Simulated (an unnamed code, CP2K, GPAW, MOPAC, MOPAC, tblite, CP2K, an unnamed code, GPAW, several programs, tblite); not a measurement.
# What cheap methods get right for ZnAg2SnS4

Aim: run ZnAg2SnS4 through methods of unlike cost and see what each gets.

Program: MOPAC, tblite, CP2K, the unnamed code, GPAW (versions at each run). Level of theory: no spin polarisation, static lattice; gaps from single points on the cell relaxed beforehand with r²SCAN. These are calculated values, not measurements.

## (1) The structure to begin with

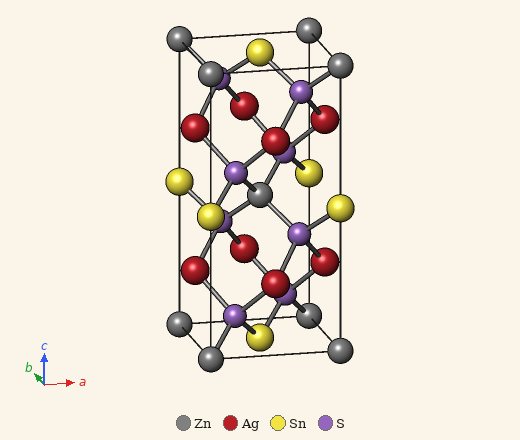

Start, viewed slightly off an axis; zinc grey, silver red, tin yellow, sulfur purple. Atoms on the faces are drawn again on the opposite ones. The cell drawn here is the conventional one.

As a file:

```cif
data_structure
_symmetry_space_group_name_H-M 'P 1'
_symmetry_Int_Tables_number 1
_cell_length_a 7.2232
_cell_length_b 7.2232
_cell_length_c 7.2232
_cell_angle_alpha 135.377
_cell_angle_beta 135.377
_cell_angle_gamma 64.945
_cell_volume 183.30
loop_
_atom_site_label
_atom_site_type_symbol
_atom_site_fract_x
_atom_site_fract_y
_atom_site_fract_z
_atom_site_occupancy
Zn1 Zn 0.00000 0.00000 0.00000 1
Ag1 Ag 0.75000 0.25000 0.50000 1
Ag2 Ag 0.25000 0.75000 0.50000 1
Sn1 Sn 0.50000 0.50000 0.00000 1
S1 S 0.64120 0.12962 0.00000 1
S2 S 0.12962 0.64120 0.00000 1
S3 S 0.35880 0.35880 0.48842 1
S4 S 0.87038 0.87038 0.51158 1
```

The structure type (database structure) is imposed and need not be the compound's stable one.

## (2) PM7 (semi-empirical, MOPAC 23.2.5)

The gap of PM6 and PM7 is a difference of Hartree-Fock-like orbital energies, with no screening; it often comes out too large, and it hangs on the parameters.

Input file run.mop:

```
PM7 1SCF GRADIENTS AUX(PRECISION=6) THREADS=1
crystal as a cluster of 2x2x1 conventional cells

Zn 0.000000 1 0.000000 1 0.000000 1
Ag 0.000000 1 2.742225 1 3.046947 1
Ag 2.742225 1 0.000000 1 3.046947 1
Sn 0.000000 1 0.000000 1 6.093893 1
S 9.566035 1 1.402865 1 4.697295 1
S 1.402865 1 9.566035 1 4.697295 1
S 1.339360 1 1.339360 1 1.396598 1
S 1.402865 1 1.402865 1 7.490491 1
Zn 5.484450 1 0.000000 1 0.000000 1
Ag 5.484450 1 2.742225 1 3.046947 1
Ag 8.226675 1 0.000000 1 3.046947 1
Sn 5.484450 1 0.000000 1 6.093893 1
S 4.081585 1 1.402865 1 4.697295 1
S 6.887315 1 9.566035 1 4.697295 1
S 6.823810 1 1.339360 1 1.396598 1
S 6.887315 1 1.402865 1 7.490491 1
Zn 0.000000 1 5.484450 1 0.000000 1
Ag 0.000000 1 8.226675 1 3.046947 1
Ag 2.742225 1 5.484450 1 3.046947 1
Sn 0.000000 1 5.484450 1 6.093893 1
S 9.566035 1 6.887315 1 4.697295 1
S 1.402865 1 4.081585 1 4.697295 1
S 1.339360 1 6.823810 1 1.396598 1
S 1.402865 1 6.887315 1 7.490491 1
Zn 2.742225 1 2.742225 1 6.093893 1
Ag 2.742225 1 5.484450 1 9.140840 1
Ag 5.484450 1 2.742225 1 9.140840 1
Sn 2.742225 1 2.742225 1 0.000000 1
S 1.339360 1 4.145090 1 10.791188 1
S 4.145090 1 1.339360 1 10.791188 1
S 4.081585 1 4.081585 1 7.490491 1
S 4.145090 1 4.145090 1 1.396598 1
Zn 5.484450 1 5.484450 1 0.000000 1
Ag 5.484450 1 8.226675 1 3.046947 1
Ag 8.226675 1 5.484450 1 3.046947 1
Sn 5.484450 1 5.484450 1 6.093893 1
S 4.081585 1 6.887315 1 4.697295 1
S 6.887315 1 4.081585 1 4.697295 1
S 6.823810 1 6.823810 1 1.396598 1
S 6.887315 1 6.887315 1 7.490491 1
Zn 8.226675 1 2.742225 1 6.093893 1
Ag 8.226675 1 5.484450 1 9.140840 1
Ag 0.000000 1 2.742225 1 9.140840 1
Sn 8.226675 1 2.742225 1 0.000000 1
S 6.823810 1 4.145090 1 10.791188 1
S 9.629541 1 1.339360 1 10.791188 1
S 9.566035 1 4.081585 1 7.490491 1
S 9.629541 1 4.145090 1 1.396598 1
Zn 2.742225 1 8.226675 1 6.093893 1
Ag 2.742225 1 0.000000 1 9.140840 1
Ag 5.484450 1 8.226675 1 9.140840 1
Sn 2.742225 1 8.226675 1 0.000000 1
S 1.339360 1 9.629541 1 10.791188 1
S 4.145090 1 6.823810 1 10.791188 1
S 4.081585 1 9.566035 1 7.490491 1
S 4.145090 1 9.629541 1 1.396598 1
Zn 8.226675 1 8.226675 1 6.093893 1
Ag 8.226675 1 0.000000 1 9.140840 1
Ag 0.000000 1 8.226675 1 9.140840 1
Sn 8.226675 1 8.226675 1 0.000000 1
S 6.823810 1 9.629541 1 10.791188 1
S 9.629541 1 6.823810 1 10.791188 1
S 9.566035 1 9.566035 1 7.490491 1
S 9.629541 1 9.629541 1 1.396598 1
Tv 10.968900 1 0.000000 1 0.000000 1
Tv 0.000000 1 10.968900 1 0.000000 1
Tv 0.000000 1 0.000000 1 12.187786 1
```

Run with:

```bash
$ mopac run.mop
```

The program printed:

```text
be used
 *  1SCF       - DO 1 SCF AND THEN STOP
 *  THREADS=1  - MULTI-THREADING NOT USED
 *  T=         - A TIME OF 172800.0 SECONDS REQUESTED
 *  DUMP=N     - RESTART FILE WRITTEN EVERY 7200.0 SECONDS REQUESTED
 *  AUX        - OUTPUT AUXILIARY INFORMATION
 *  GRADIENTS  - ALL GRADIENTS TO BE PRINTED
 *******************************************************************************
PM7 1SCF GRADIENTS AUX(PRECISION=6) THREADS=1
 crystal as a cluster of 2x2x1 conventional cells

   ATOM   CHEMICAL          X               Y               Z
  NUMBER   SYMBOL      (ANGSTROMS)     (ANGSTROMS)     (ANGSTROMS)

     1      Zn          0.00000000  *   0.00000000  *   0.00000000  *
     2      Ag          0.00000000  *   2.74222500  *   3.04694700  *
     3      Ag          2.74222500  *   0.00000000  *   3.04694700  *
[... 63 lines of this table left out ...]
    67      Tv          0.00000000  *   0.00000000  *  12.18778600  *

                   THE SYSTEM IS A SOLID

                UNIT CELL TRANSLATION VECTORS

              X                Y              Z
    T1 =    10.9689000      0.0000000      0.0000000
    T2 =     0.0000000     10.9689000      0.0000000
    T3 =     0.0000000      0.0000000     12.1877860

          CARTESIAN COORDINATES

    NO.       ATOM           X           Y           Z

     1        Zn          0.0000      0.0000      0.0000
     2        Ag          0.0000      2.7422      3.0469
     3        Ag          2.7422      0.0000      3.0469
[... 60 lines of this table left out ...]
    64         S          9.6295      9.6295      1.3966

 General Reference for PM7:
 "Optimization of Parameters for Semiempirical Methods VI: More Modifications to the
 NDDO Approximations and Re-optimization of Parameters", J. J. P. Stewart, J. Mol. Mod., 1:32, 19 (2013)

           Empirical Formula: Zn8 Ag16 Sn8 S32  =    64 atoms

      RHF CALCULATION, NO. OF DOUBLY OCCUPIED LEVELS = 208

 ALL CONVERGERS ARE NOW FORCED ON
 SHIFT=10, PULAY ON, CAMP-KING ON
 AND ITERATION COUNTER RESET

                   THE SYSTEM IS A SOLID

                UNIT CELL TRANSLATION VECTORS

              X                Y              Z
    T1 =    10.9689000      0.0000000      0.0000000
    T2 =     0.0000000     10.9689000      0.0000000
    T3 =     0.0000000      0.0000000     12.1877860

 -------------------------------------------------------------------------------
 PM7 1SCF GRADIENTS AUX(PRECISION=6) THREADS=1
 crystal as a cluster of 2x2x1 conventional cells

     1SCF WAS SPECIFIED, SO BFGS WAS NOT USED
     SCF FIELD WAS ACHIEVED

                              PM7 CALCULATION
                                                       MOPAC v23.2.5 Linux

          FINAL HEAT OF FORMATION =        590.55190 KCAL/MOL =    2470.86913 KJ/MOL
          H.o.F. per unit cell    =         73.81899 KCAL, for 8 unit cells, unit cell = Zn1 Ag2 Sn1 S4

          GRADIENT NORM           =        523.03711          =       65.37964 PER ATOM
          IONIZATION POTENTIAL    =          6.260707 EV
          HOMO LUMO ENERGIES (EV) =         -6.261 -2.876
          NO. OF FILLED LEVELS    =        208
          MOLECULAR WEIGHT        =       4224.3680         POINT GROUP:  Cs

          VOLUME OF UNIT CELL     =       1466.395 CUBIC ANGSTROMS

          DENSITY                 =          4.784 GRAMS/CC
                              A   =         10.969 ANGSTROMS
                              B   =         10.969 ANGSTROMS
                              C   =         12.188 ANGSTROMS
                            ALPHA =         90.000 DEGREES
                            BETA  =         90.000 DEGREES
                            GAMMA =         90.000 DEGREES

[... 24 lines left out ...]
       FINAL  POINT  AND  DERIVATIVES
[... 177 lines left out ...]
    176         59 Ag    CARTESIAN Y     8.226675     -0.027245  KCAL/ANGSTROM
    177         59 Ag    CARTESIAN Z     9.140840      0.014760  KCAL/ANGSTROM
    178         60 Sn    CARTESIAN X     8.226675      0.288241  KCAL/ANGSTROM
    179         60 Sn    CARTESIAN Y     8.226675      1.172597  KCAL/ANGSTROM
    180         60 Sn    CARTESIAN Z     0.000000      0.003690  KCAL/ANGSTROM
    181         61  S    CARTESIAN X     6.823810      0.528915  KCAL/ANGSTROM
    182         61  S    CARTESIAN Y     9.629541     -0.975280  KCAL/ANGSTROM
    183         61  S    CARTESIAN Z    10.791188    -37.485379  KCAL/ANGSTROM
    184         62  S    CARTESIAN X     9.629541     -0.647803  KCAL/ANGSTROM
    185         62  S    CARTESIAN Y     6.823810      0.183608  KCAL/ANGSTROM
    186         62  S    CARTESIAN Z    10.791188    -36.444983  KCAL/ANGSTROM
    187         63  S    CARTESIAN X     9.566035      0.796653  KCAL/ANGSTROM
    188         63  S    CARTESIAN Y     9.566035      0.435259  KCAL/ANGSTROM
    189         63  S    CARTESIAN Z     7.490491     37.289383  KCAL/ANGSTROM
    190         64  S    CARTESIAN X     9.629541     -0.415072  KCAL/ANGSTROM
    191         64  S    CARTESIAN Y     9.629541     -0.760378  KCAL/ANGSTROM
    192         64  S    CARTESIAN Z     1.396598     37.274094  KCAL/ANGSTROM
    193         65 Tv    CARTESIAN X    10.968900   -322.960665  KCAL/ANGSTROM
    194         65 Tv    CARTESIAN Y     0.000000      0.907585  KCAL/ANGSTROM
    195         65 Tv    CARTESIAN Z     0.000000     -1.252828  KCAL/ANGSTROM
    196         66 Tv    CARTESIAN X     0.000000     -0.547357  KCAL/ANGSTROM
    197         66 Tv    CARTESIAN Y    10.968900   -321.474289  KCAL/ANGSTROM
    198         66 Tv    CARTESIAN Z     0.000000      0.299200  KCAL/ANGSTROM
    199         67 Tv    CARTESIAN X     0.000000     -1.109129  KCAL/ANGSTROM
    200         67 Tv    CARTESIAN Y     0.000000      1.077994  KCAL/ANGSTROM
    201         67 Tv    CARTESIAN Z    12.187786   -148.329843  KCAL/ANGSTROM

   ATOM   CHEMICAL          X               Y               Z
  NUMBER   SYMBOL      (ANGSTROMS)     (ANGSTROMS)     (ANGSTROMS)

     1      Zn          0.00000000  *   0.00000000  *   0.00000000  *
     2      Ag          0.00000000  *   2.74222500  *   3.04694700  *
     3      Ag          2.74222500  *   0.00000000  *   3.04694700  *
[... 63 lines of this table left out ...]
    67      Tv          0.00000000  *   0.00000000  *  12.18778600  *

                             CARTESIAN COORDINATES

   1   Zn        0.000000000     0.000000000     0.000000000
   2   Ag        0.000000000     2.742225000     3.046947000
   3   Ag        2.742225000     0.000000000     3.046947000
[... 60 lines of this table left out ...]
  64    S        9.629541000     9.629541000     1.396598000

           Empirical Formula: Zn8 Ag16 Sn8 S32  =    64 atoms

                  EIGENVALUES
 -31.31097 -28.87209 -28.87203 -28.86850 -28.86838 -28.04942 -26.87507 -26.53748
 -26.53484 -24.89505 -24.89388 -24.74677 -24.74675 -24.73726 -24.73719 -24.51404
 -24.51293 -24.02835 -24.02832 -24.02485 -24.02466 -23.91334 -23.69641 -23.69638
[... 58 lines of this table left out ...]
  58.77927  58.78111  58.78570  58.78769  58.94782  58.94802  58.95039  58.95075

              NET ATOMIC CHARGES AND DIPOLE CONTRIBUTIONS

  ATOM NO.   TYPE          CHARGE      No. of ELECS.   s-Pop       p-Pop       d-Pop
    1         Zn           0.784369        1.2156     0.88538     0.33025
    2         Ag           0.389918       10.6101     0.57449     0.06470     9.97090
    3         Ag           0.389887       10.6101     0.57449     0.06470     9.97092
[... 60 lines of this table left out ...]
   64          S          -0.681991        6.6820     1.84535     4.54527     0.29137

          ATOMIC ORBITAL ELECTRON POPULATIONS

     Atom    s        px        py        pz      x^2-y^2     xz        z^2       yz        xy
    1 Zn   0.88538   0.11173   0.11171   0.10681
    2 Ag   0.57449   0.01896   0.01903   0.02670   1.99620   1.99219   1.99585   1.99319   1.99346
    3 Ag   0.57449   0.01903   0.01896   0.02670   1.99621   1.99316   1.99585   1.99225   1.99346
[... 60 lines of this table left out ...]
   64  S   1.84535   1.49316   1.53984   1.51227   0.01134   0.08121   0.00369   0.12276   0.07237

 **********************
 *                    *
 * JOB ENDED NORMALLY *
 *                    *
 **********************

 TOTAL JOB TIME:           240.34 SECONDS

 == MOPAC DONE ==
```

It took 4 min on 1 thread of Arm Neoverse V1, shared host; peak memory 0.098 GiB.

Gap 3.39 eV. The 64 atoms of the cluster fold only a few k-points onto the zone centre, so gap and energy may not be converged in the cluster's size.

## (3) GFN1-xTB (tight binding, tblite 0.8.0)

Input file run.py:

```python
import json
from ase import Atoms
from ase.build import make_supercell
from ase.units import Bohr, GPa, Hartree
from tblite.interface import Calculator

atoms = Atoms(['Zn', 'Ag', 'Ag', 'Sn', 'S', 'S', 'S', 'S'],
              cell=[[-2.74222505, 2.74222505, 6.09389317], [2.74222505, -2.74222505, 6.09389317], [2.74222505, 2.74222505, -6.09389317]],
              scaled_positions=[[0.0, 0.0, 0.0], [0.75, 0.25, 0.5], [0.25, 0.75, 0.5], [0.5, 0.5, 0.0], [0.641199651, 0.129620423, 0.0], [0.129620423, 0.641199651, 0.0], [0.358800349, 0.358800349, 0.488420771], [0.870379577, 0.870379577, 0.511579229]],
              pbc=True)
cluster = make_supercell(atoms, [[0, 2, 2], [2, 0, 2], [1, 1, 0]])
calc = Calculator('GFN1-xTB', cluster.numbers, cluster.positions / Bohr, lattice=cluster.cell[:] / Bohr, periodic=cluster.pbc)
calc.set('temperature', 0.02 / Hartree)
calc.set('max-iter', 150)
res = calc.singlepoint()
levels = res.get('orbital-energies') * Hartree
nv = round(res.get('orbital-occupations').sum() / 2)
cells = len(cluster) // len(atoms)
out = {'energy_per_cell': res.get('energy') * Hartree / cells, 'homo': levels[nv - 1], 'lumo': levels[nv],
       'stress': (-res.get('virial') * Hartree / cluster.get_volume() / GPa).tolist(), 'charges': res.get('charges')[:len(atoms)].tolist(), 'electrons': 2 * nv / cells}
json.dump(out, open('results.json', 'w'))
for key, value in out.items():
    print(key, value)
```

Run with:

```bash
$ python run.py
```

The program printed:

```text
------------------------------------------------------------
  cycle        total energy    energy error   density error
------------------------------------------------------------
      1     -205.9642967266  -2.0568930E+02   7.6051868E-01
      2     -208.3478113993  -2.3835147E+00   4.3630642E-01
      3     -209.3014163382  -9.5360494E-01   2.8597412E-01
      4     -209.3438872232  -4.2470885E-02   4.1363834E-02
      5     -209.3683475695  -2.4460346E-02   8.8576235E-03
      6     -209.3703060850  -1.9585155E-03   2.1675659E-03
      7     -209.3703152233  -9.1383526E-06   1.0283185E-03
      8     -209.3702651800   5.0043310E-05   8.8236741E-04
      9     -209.3703216628  -5.6482772E-05   6.1318745E-05
     10     -209.3703216931  -3.0324628E-08   1.7815773E-05
------------------------------------------------------------

energy_per_cell -712.1570807046301
homo -9.980169578750246
lumo -9.769378510396912
stress [[0.6377289133021036, 8.195683016378572e-07, -1.235021665853686e-06], [8.195683014109266e-07, 0.6377289133020853, -1.2350216691742052e-06], [-1.235021665638339e-06, -1.2350216689369595e-06, -0.8657982893196806]]
charges [0.335227365762642, 0.14746996270521007, 0.14746996270521362, 0.271761711489815, -0.2254897718185769, -0.22548977181856716, -0.22550644213365031, -0.22543181766128725]
electrons 52.0
```

Gap 0.21 eV; pressure 0.1 GPa. The 64 atoms of the cluster fold only a few k-points onto the zone centre, so gap and energy may not be converged in the cluster's size.

Further single points at scaled volumes (the reference cell, shape and fractional coordinates held; logs not shown):

| volume (Å³/atom) | energy (meV/atom, from the lowest) |
| --- | --- |
| 20.16 | 90.0 |
| 21.54 | 20.6 |
| 22.91 | 0.0 |
| 24.29 | 14.5 |
| 25.66 | 54.6 |

A third-order Birch-Murnaghan fit gives V₀ = 22.96 Å³ an atom and B₀ = 67 GPa, with shape and fractional coordinates held.

## (4) GFN2-xTB (tight binding, tblite 0.8.0)

Input file run.py:

```python
import json
from ase import Atoms
from ase.build import make_supercell
from ase.units import Bohr, GPa, Hartree
from tblite.interface import Calculator

atoms = Atoms(['Zn', 'Ag', 'Ag', 'Sn', 'S', 'S', 'S', 'S'],
              cell=[[-2.74222505, 2.74222505, 6.09389317], [2.74222505, -2.74222505, 6.09389317], [2.74222505, 2.74222505, -6.09389317]],
              scaled_positions=[[0.0, 0.0, 0.0], [0.75, 0.25, 0.5], [0.25, 0.75, 0.5], [0.5, 0.5, 0.0], [0.641199651, 0.129620423, 0.0], [0.129620423, 0.641199651, 0.0], [0.358800349, 0.358800349, 0.488420771], [0.870379577, 0.870379577, 0.511579229]],
              pbc=True)
cluster = make_supercell(atoms, [[0, 2, 2], [2, 0, 2], [1, 1, 0]])
calc = Calculator('GFN2-xTB', cluster.numbers, cluster.positions / Bohr, lattice=cluster.cell[:] / Bohr, periodic=cluster.pbc)
calc.set('temperature', 0.02 / Hartree)
calc.set('max-iter', 150)
res = calc.singlepoint()
levels = res.get('orbital-energies') * Hartree
nv = round(res.get('orbital-occupations').sum() / 2)
cells = len(cluster) // len(atoms)
out = {'energy_per_cell': res.get('energy') * Hartree / cells, 'homo': levels[nv - 1], 'lumo': levels[nv],
       'stress': (-res.get('virial') * Hartree / cluster.get_volume() / GPa).tolist(), 'charges': res.get('charges')[:len(atoms)].tolist(), 'electrons': 2 * nv / cells}
json.dump(out, open('results.json', 'w'))
for key, value in out.items():
    print(key, value)
```

Run with:

```bash
$ python run.py
```

The program printed:

```text
------------------------------------------------------------
  cycle        total energy    energy error   density error
------------------------------------------------------------
      1     -179.8802118846  -1.8024327E+02   3.7985320E-01
      2     -70.80153472790   1.0907868E+02   1.4031863E+00
      3     -188.6905497249  -1.1788901E+02   7.0402384E-01
      4     -139.8530050945   4.8837545E+01   9.0002861E-01
      5     -189.8086778110  -4.9955673E+01   4.9038962E-01
      6     -190.1793461033  -3.7066829E-01   3.7791398E-01
      7     -190.1735488982   5.7972051E-03   3.8172505E-01
      8     -189.9984185746   1.7513032E-01   2.3703578E-01
      9     -190.3398654148  -3.4144684E-01   1.5201683E-01
     10     -190.6859106691  -3.4604525E-01   1.0532389E-01
     11     -190.8009925773  -1.1508191E-01   4.3601688E-02
     12     -190.8177757731  -1.6783196E-02   2.9338444E-02
     13     -190.8372334228  -1.9457650E-02   2.2051103E-02
     14     -190.8470067002  -9.7732774E-03   1.6917038E-02
     15     -190.8560412630  -9.0345628E-03   1.1585991E-02
     16     -190.8631848335  -7.1435705E-03   7.5810151E-03
     17     -190.8675540434  -4.3692099E-03   4.9906791E-03
     18     -190.8702360719  -2.6820285E-03   3.0456668E-03
     19     -190.8707486165  -5.1254460E-04   2.5930001E-03
     20     -190.8709453101  -1.9669363E-04   2.0117227E-03
     21     -190.8710155518  -7.0241674E-05   1.3585283E-03
     22     -190.8710190035  -3.4516906E-06   1.3553938E-03
     23     -190.8710087085   1.0295055E-05   1.2902747E-03
     24     -190.8710043703   4.3381826E-06   9.0511317E-04
     25     -190.8710117986  -7.4283692E-06   5.1387528E-04
     26     -190.8710098211   1.9775170E-06   4.4644545E-04
     27     -190.8710209258  -1.1104658E-05   3.6209803E-04
[... 10 lines of this table left out ...]
     38     -190.8710240222   3.1404044E-06   3.9080508E-04
     39     -190.8710280150  -3.9927622E-06   3.2268586E-04
     40     -190.8710343141  -6.2991449E-06   1.5797149E-04
     41     -190.8710353360  -1.0218456E-06   7.8307592E-05
     42     -190.8710355847  -2.4867202E-07   4.8933691E-05
     43     -190.8710356027  -1.8073194E-08   4.8602657E-05
     44     -190.8710356270  -2.4294252E-08   4.3787674E-05
     45     -190.8710356966  -6.9540249E-08   3.2040092E-05
     46     -190.8710354862   2.1035203E-07   5.1612994E-05
     47     -190.8710354380   4.8215668E-08   5.4268451E-05
     48     -190.8710354872  -4.9191925E-08   4.7654231E-05
     49     -190.8710356658  -1.7859367E-07   2.4706622E-05
     50     -190.8710357079  -4.2104375E-08   1.4538397E-05
------------------------------------------------------------

energy_per_cell -649.2331791897675
homo -9.57476534656356
lumo -9.57476166914537
stress [[3.5830182835844346, 1.5347159048734656e-05, -1.2543251332553332e-06], [1.5347159048690817e-05, 3.583018283578685, -1.254329214126516e-06], [-1.2543251332523722e-06, -1.2543292141704144e-06, 5.446096589645425]]
charges [0.17060278019390407, 0.3085965025078938, 0.30859517520984464, 0.38705047868993747, -0.29373446737269904, -0.29373590489714546, -0.29373810477691514, -0.2937044325106363]
electrons 52.0
```

Hardware: 1 thread of Arm Neoverse V1, shared host.

No gap; pressure 4.2 GPa. The 64 atoms of the cluster fold only a few k-points onto the zone centre, so gap and energy may not be converged in the cluster's size.

Further single points at scaled volumes (the reference cell, shape and fractional coordinates held; logs not shown):

| volume (Å³/atom) | energy (meV/atom, from the lowest) |
| --- | --- |
| 20.16 | 164.0 |
| 21.54 | 73.9 |
| 22.91 | 21.3 |
| 24.29 | 0.0 |
| 25.66 | 1.7 |

A third-order Birch-Murnaghan fit gives V₀ = 24.83 Å³ an atom and B₀ = 46 GPa, with shape and fractional coordinates held.

(Part 1 of 2 ends here.)
